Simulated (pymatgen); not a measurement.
# Neutron powder lines of LaAl₃Au

LaAl₃Au (space group I4mm, No. 107), a = 4.363 Å and c = 10.922 Å (computed by DFT). What is shown is a simulation from the crystal structure: neutrons of 1.5402 Å, from 0° to 55°, kinematic theory, B factors of 0.9 to 1.1 Å². Lines under 0.5 % of the strongest are left out. Each line is drawn as a peak 0.22° wide.

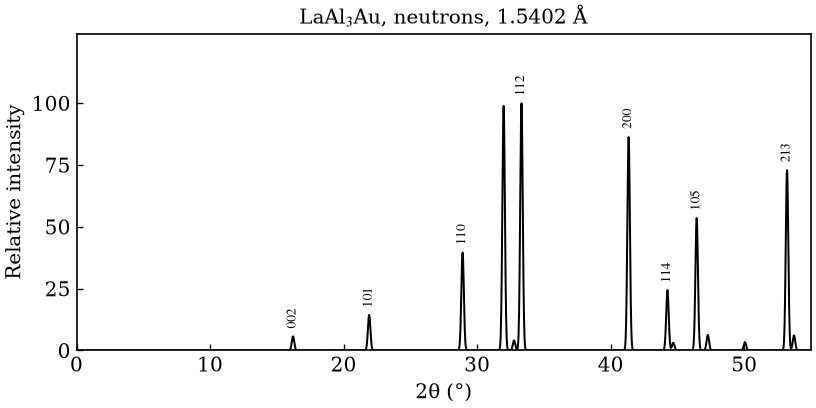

The strongest line is (112) at 2θ = 33.32°, which by Bragg's law belongs to a spacing of 2.686 Å. The next strongest, (103) at 31.98°, reaches 99 % of it. For every line h + k + l is even: the cell is body-centred, and the other reflections cancel. The lines (002), (004) and (006) are orders of reflection by the same planes, stacked along the long c axis.

The run (pymatgen, neutron powder pattern, LaAl3Au) took 1.7 s on 1 thread of Arm Neoverse V1, shared host.
